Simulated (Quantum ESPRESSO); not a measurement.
# Infrared lines of KMgH₃

KMgH₃, cubic, space group Pm3̄m (No. 221), a = 3.914 Å. The modes were computed with LDA in Quantum ESPRESSO (a plane-wave cutoff of 1252 eV and 8 × 8 × 8 k-points), at the computed lattice constants. Each line is drawn with a width of 12 cm⁻¹, chosen for the plot; the lines are those of transverse modes, and the longitudinal ones of polar modes lie higher.

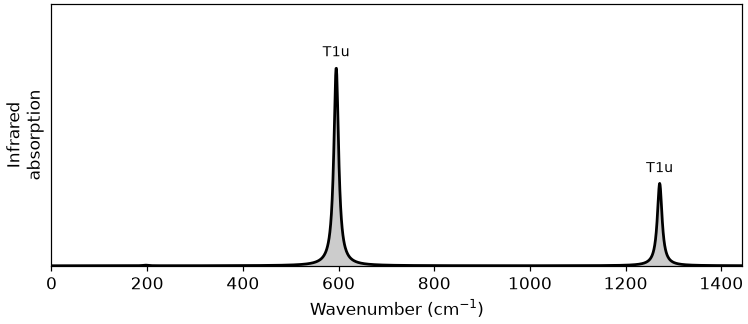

The primitive cell has five atoms, so there are 12 optical modes at the zone centre; they fall on four frequencies. The strongest infrared line is the T1u one at 595.1 cm⁻¹.

Measured cost of this study's runs, whether or not they are used above (LDA, KMgH3, 5 atoms, k-mesh 8×8×8, cutoff 92 Ry), on shared hosts:

| program | run | hardware | wall time |
| --- | --- | --- | --- |
| Quantum ESPRESSO's pw.x | SCF | 4 MPI ranks of Intel Xeon at 2.70GHz | 16 s |
| Quantum ESPRESSO's ph.x | phonons by linear response | 4 MPI ranks of Intel Xeon at 2.70GHz | 8.8 min |
| Quantum ESPRESSO's dynmat.x | zone-centre modes, IR and Raman | 1 thread of Intel Xeon at 2.70GHz | 0.73 s |

Each time is that of one step. Some steps read the files of earlier runs, which need not all be listed here.

[This study's Quantum ESPRESSO runs used version 7.5.]
